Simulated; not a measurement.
# Run report: LiGa, single-point calculation

The run: single-point calculation of LiGa (Fd-3m, 4 atoms in the cell). Method and program: DFT, PBE, plane waves, PAW, no spin polarisation.

The structure derives from an entry of the Crystallography Open Database. Figures and captions count atoms from 1; the log counts them from 0 in places.

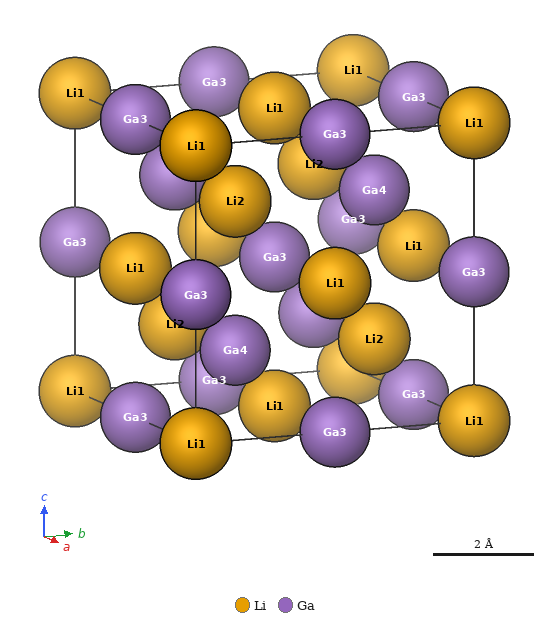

**Figure 1.** The structure as given in the input (spheres-only view of the cell 4 times as large as that of the calculation, set on its symmetry axes, seen slightly off an axis; atoms are numbered from 1 in the order of the input).

## The input
```yaml
crystal:
  lattice:
    - [0.0, 3.04705417, 3.04705417]
    - [3.04705417, 0.0, 3.04705417]
    - [3.04705417, 3.04705417, 0.0]
  atoms:
    - { symbol: Li, position: [0.0, 0.0, 0.0] }
    - { symbol: Li, position: [0.25, 0.25, 0.25] }
    - { symbol: Ga, position: [0.5, 0.5, 0.5] }
    - { symbol: Ga, position: [0.75, 0.75, 0.75] }
basis:
  ecutwfc: 420
  xc_grid: 2
kpoints:
  mp_grid: { grid: [12, 12, 12] }
hamiltonian:
  xc: pbe
scf:
  occupations: { method: gaussian, width: 0.1 }
  convergence: { dr2_threshold: 1.0e-05 }
output:
  forces: true
  eigenvalues: true
  stress: true
```

Machine: 1 thread of an x86-64 CPU, shared host.

Launch command:
```bash
dft run input.yaml --threads 1 --pin off --max-ram 1331MiB --backend cpu --events-out ev --progress --plain --runs-dir out
```

## Output
```
Warning: scf.convergence.dr2_threshold = 1e-5 eV is looser than this run's default, which is 1e-7 eV or tighter. The error in the forces grows as the threshold's square root, so leave the key out unless less accurate forces are enough
Warning: output.stress: scf.convergence.dr2_threshold = 1e-5 eV is looser than the 4e-10 eV advised for a printed stress (1e-10 eV for each atom of the cell: 4). What an SCF threshold leaves in a stress goes as its square root, and in the free energy as the threshold itself, and one threshold admits the most on a small cell: of the crystals measured, under no hybrid functional and no lock of the moments, on runs that ended without the residual-converged pass, on stresses that held no estimate of that error, the worst erred by over 100 MPa in a component at 1e-7 eV an atom and by under 5 at 1e-10. Set scf.convergence.dr2_threshold to 4e-10 eV or tighter. The threshold is an SCF's pass mark: one that does not reach it within its budget of iterations ends unconverged, or closes short of it on a stop that the run arms, and scf.convergence.dr2_threshold's page says what that costs each kind of run
Engine: dft, x86_64-unknown-linux-gnu
Pseudopotentials: kind: paw
Pseudopotential: Li, paw, valence charge 3, recommended cutoff 420 eV (normal), Li.paw
Pseudopotential: Ga, paw, valence charge 13, recommended cutoff 420 eV (normal), Ga.paw
Functional definition: PBE
  parameter kappa = 0.804
  parameter beta = 0.06672455060314922
  exchange = pbe_x(kappa = kappa, mu = beta*pi^2/3)
  correlation = pbe_c(beta = beta)
Crystal: 4 atoms, lattice volume = 56.581 Å³
Basis set: ecut = 420 eV, 1067 PW (Γ), exchange–correlation on 60×60×60 points (8 copies of the dense FFT grid, shifted against one another)
Bands: 20, of which v1, the nominal top of the filled ones, is band 16 counted from 1 (15 counted from 0)
Symmetry: 48 space group operations
Space group: Fd-3m (ITA 227), of the structure as read, at distance tolerance 3.8e-5 Å
k-points: 72 of 1728
Non-local potential: Li, projectors of the file, l = 0: 3, l = 1: 2, l = 2: 1
Non-local potential: Ga, projectors of the file, l = 0: 2, l = 1: 2, l = 2: 3, l = 3: 1
PAW form: soft (Blöchl's): semilocal exchange-correlation on the pseudo side does not see the compensation charge
PAW one-centre angular grid: Li, 110 points (default); XC on 64 Gauss nodes
PAW one-centre angular grid: Ga, 590 points (default); XC on 64 Gauss nodes
Initial density: superposition of atomic densities (neutral atoms: chi_scale 0, normalization atom), corrected by the library's trained network
Initial wavefunctions: pseudopotential atomic-orbital guess
Functional: x = pbe(κ = 0.804, μ = 0.2195149727645171), c = pbe(β = 0.06672455060314922)
SCF iter   1: F=—  HF=-7976.672737 eV  |F-HF|=—  |Δ(HF+E_count)|=         —  Δρ=1.91e-3  dr2=1.59e-3  ethr=1.77e-3  ⟨swp⟩=5.2  Hψ=6157  notcnv=0
preconditioner: auto → Kerker (q_TF=auto, 2.481 Å⁻¹)  [metal: Δε(μ)=0.017 eV  Ē_g=15.204 eV  σ=0.100 eV  W_gap=0.09  n_scr=14 (ndim 8)  ℏωp=26.1 eV  f_vac=0.000  D(μ)=0.82/eV (n_scr^D=0)]
SCF iter   2: F=—  HF=-7976.671901 eV  |F-HF|=—  |Δ(HF+E_count)|=   8.36e-4  Δρ=1.66e-3  dr2=9.92e-4  ethr=4.96e-6  ⟨swp⟩=2.0  Hψ=2815  notcnv=0
SCF iter   3: F=—  HF=-7976.671830 eV  |F-HF|=—  |Δ(HF+E_count)|=   7.11e-5  Δρ=7.27e-4  dr2=3.27e-4  ethr=3.10e-6  ⟨swp⟩=2.0  Hψ=2160  notcnv=0
SCF iter   4: F=—  HF=-7976.671758 eV  |F-HF|=—  |Δ(HF+E_count)|=   7.20e-5  Δρ=2.89e-4  dr2=2.35e-5  ethr=1.02e-6  ⟨swp⟩=2.0  Hψ=1727  notcnv=0
iter 5 did not close the SCF: its close was put off for the readings that it lacked (scf_convergence_deferred on its scf_iter line)
SCF iter   5: F=-7976.671748 eV  HF=-7976.671751 eV  |F-HF|=3.13e-6  |Δ(HF+E_count)|=   7.18e-6  Δρ=4.86e-5  dr2=2.74e-6  ethr=7.33e-8  ⟨swp⟩=2.0  Hψ=2224  notcnv=0
SCF iter   6: F=-7976.671750 eV  HF=-7976.671750 eV  |F-HF|=1.41e-7  |Δ(HF+E_count)|=   1.14e-6  Δρ=2.28e-5  dr2=1.52e-7  ethr=8.56e-9  ⟨swp⟩=2.2  Hψ=5443  notcnv=0
SCF 1 converged in 6 iterations: F = -7976.671750 eV  dr2 = 1.52e-7
  greatest PAW one-centre occupation: 1.000 electrons in one spin orbital (limit 2), on the Li atom at site 1 (counted from 0), in its partial waves of l = 0
```

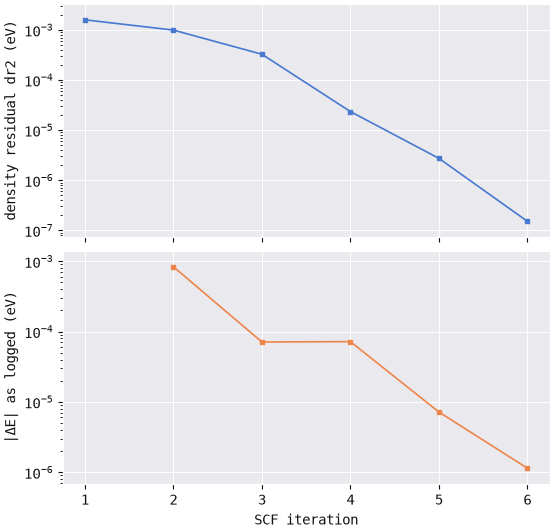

**Figure 2.** Convergence of the self-consistent field: density residual dr2 and size of the energy change against the SCF iteration. The residual falls at every step.

```
SCF converged after 6 iterations
Free energy (F): -7976.671750 eV
Harris-Foulkes:  -7976.671750 eV  (|F-HF|=1.41e-7)
Internal energy: -7976.667671 eV  (E = F + TS)
E sigma→0 (E₀):  -7976.669710 eV
Entropy (-TS):   -0.004078 eV (-1.020 meV/atom)
Fermi energy:    8.983325 eV
--- Per-component energies (eV) ---
  E_band       = -253.279149
  E_kinetic    = 278.488269
  E_local      = -4161.315928  (includes V_loc(G=0)·N_el)
  E_nonlocal   = 778.925707
  E_hartree    = 1919.085879
  E_xc         = -162.016705
  E_vxc        = -146.802324  (∫ρ·V_xc dr)
  E_paw        = -4015.543887  (= ΣΔE_a)
  E_vpaw       = -840.773218  (= ΣTr[D̂ρ^β])
  E_aug_tail   = -0.000273  (compensation charges beyond the density's cutoff)
  E_ewald      = -2614.290733
  E_smearing   = -0.004078  (= −TS)
  E_closure    = -0.000000  (closes the sum)
  Σ components = -7976.671750   (vs F -7976.671750, Δ=0.00e0)
--- Forces (eV/Å), atoms counted from 1 ---
  atom   1  Li     0.00000000     0.00000000    -0.00000000
  atom   2  Li    -0.00000000     0.00000000     0.00000000
  atom   3  Ga     0.00000000    -0.00000000     0.00000000
  atom   4  Ga     0.00000000    -0.00000000     0.00000000
  max |Σ_I F_I| component: 1.57e-16 eV/Å
--- Stress (GPa, compression-positive) ---
        3.885006      -0.000000      -0.000000
       -0.000000       3.885006      -0.000000
       -0.000000      -0.000000       3.885006
  P = ⅓ Tr σ = 3.8850 GPa (38.850 kbar)
--- Band table (eV; the first three rows and the last of 72) ---
  k-point 0: bands = ["-38.4344", "-38.3739", "-6.7187", "-6.7187", "-6.7187", "-6.6945", "-6.6945", "-6.4542", "-6.4542", "-6.4542", "-6.3977", "-6.3977", "-1.8443", "9.4017", "9.4017", "9.4017", "9.8417", "9.9181", "9.9181", "9.9181"]
  k-point 1: bands = ["-38.4336", "-38.3747", "-6.7269", "-6.7269", "-6.7174", "-6.6839", "-6.6839", "-6.4569", "-6.4569", "-6.4559", "-6.3959", "-6.3959", "-1.7749", "7.9274", "9.0001", "9.0001", "9.7875", "10.3973", "10.3973", "11.4067"]
  k-point 2: bands = ["-38.4314", "-38.3769", "-6.7374", "-6.7374", "-6.7142", "-6.6677", "-6.6677", "-6.4624", "-6.4624", "-6.4602", "-6.3921", "-6.3921", "-1.5690", "6.3596", "8.5389", "8.5389", "9.5809", "10.8786", "10.8786", "12.5370"]
  k-point 71: bands = ["-38.4039", "-38.4039", "-6.7747", "-6.7747", "-6.6255", "-6.6255", "-6.5578", "-6.5578", "-6.5127", "-6.5127", "-6.3525", "-6.3525", "1.5756", "1.5756", "4.9334", "4.9334", "11.1218", "11.1218", "12.8380", "12.8380"]
```

## Results in brief

- outcome: converged
- space group (tolerance 0.01 Å): Fd-3m (227)
- electrons treated: 32
- free energy: −7976.6717 eV
- Fermi energy: 8.983 eV
- gap on the k-point mesh: none (metallic)
- pressure: 3.89 GPa
- largest force (length of the vector): under 0.001 eV/Å
- wall time: 1.8 s
- peak memory: 0.42 GiB

## Remarks

Settings chosen away from the usual ones: scf.convergence.dr2_threshold set to 1e-05; basis.xc_grid set to 2. These settings are looser than, or depart from, a standard set-up, so the numbers are not reference values for this system. Warnings of the run: the SCF threshold is loose for the printed forces; the SCF threshold is looser than advised for the printed stress.
